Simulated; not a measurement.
# Bands of BN along high-symmetry lines

BN in the hexagonal space group P6₃/mmc, a = 2.498 Å and c = 6.636 Å. These bands were computed with PBE (a plane-wave cutoff of 420 eV and 12 × 12 × 4 k-points). Dots are the computed points. Zero is the top of the valence band.

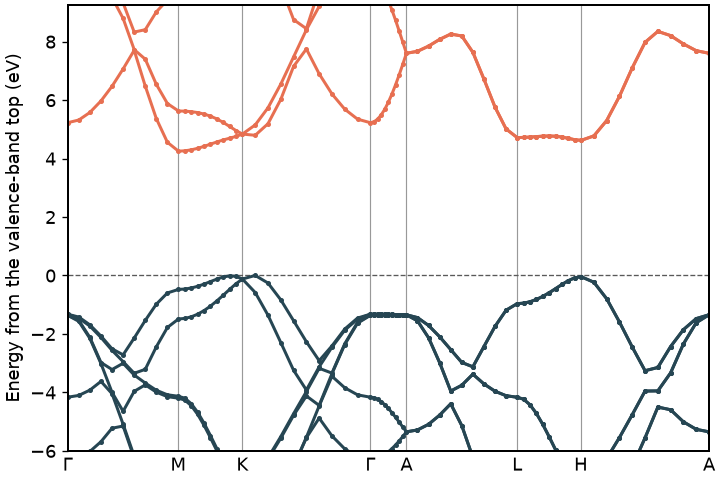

Along this path the valence-band top lies between K and Γ (about 10 % of the way from K) and the conduction-band bottom at M. The gap between them is 4.25 eV and indirect; the smallest vertical gap is 4.66 eV, at H. Another maximum, between K and M (about 20 % of the way from K), lies only 14 meV lower. PBE as a rule gives too small a gap, so the measured one is probably larger.

```
point  highest filled (eV)  lowest empty (eV)  difference (eV)
    Γ                −1.33               5.23             6.55
    M                −0.48               4.25             4.73
    K                −0.12               4.84             4.96
    A                −1.35               7.60             8.95
    L                −0.97               4.72             5.68
    H                −0.04               4.62             4.66
```

The run (SCF and bands, PBE, BN, 4 atoms, k-mesh 12×12×4, cutoff 420 eV) took 7.5 s on 1 × NVIDIA H100 80GB HBM3 (shared by up to 6 runs) with 2 threads of AMD EPYC 7R13 (Zen 3), shared host.
